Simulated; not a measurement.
# SnSe₂: absorption of a single sheet

A sheet of SnSe₂, a = 3.869 Å in the plane. Its cell was built from a single layer of TiSe₂, with all Ti replaced by Sn. The response was computed with PBE and spin–orbit coupling, from independent transitions between the bands, on a mesh of 15 × 15 × 1 k-points, with Gaussian lines of 0.17 eV full width. The curve is for a free sheet in a vacuum, with light falling on it at a right angle.

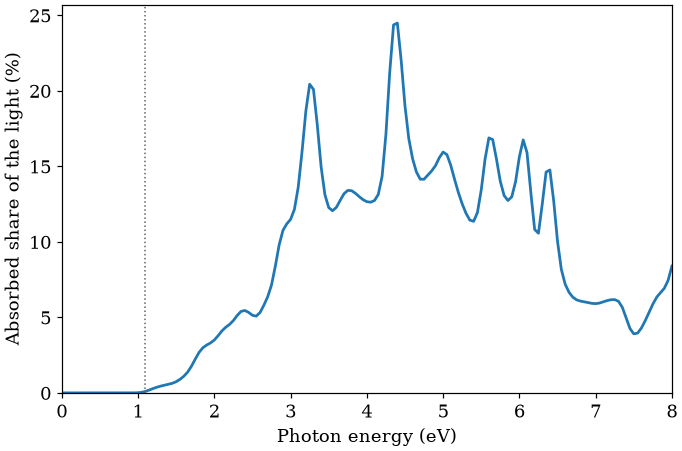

The dotted line marks the smallest vertical gap on the mesh, 1.10 eV. In the range drawn absorption is strongest at 4.4 eV, where the sheet takes up 24.5 % of the light. The first maximum lies at 2.4 eV with 5.5 %. At 2 eV it absorbs 3.5 %.

The attraction between electron and hole, which binds excitons especially strongly in sheets, is left out. Local fields are left out too. The smallest gap of all, 0.75 eV on the mesh, is indirect; the weak absorption that sets in there needs phonons and is missing here. PBE as a rule gives too small a gap, which the missing attraction, strong in sheets, offsets in part.

Cost of the run (SCF and optical response, PBE, spin-orbit, SnSe2, 3 atoms, k-mesh 8×8×1, cutoff 420 eV, dense mesh 15×15×1): 7.3 min of wall time on 4 threads of AMD EPYC 7R43 (Zen 3), shared host.
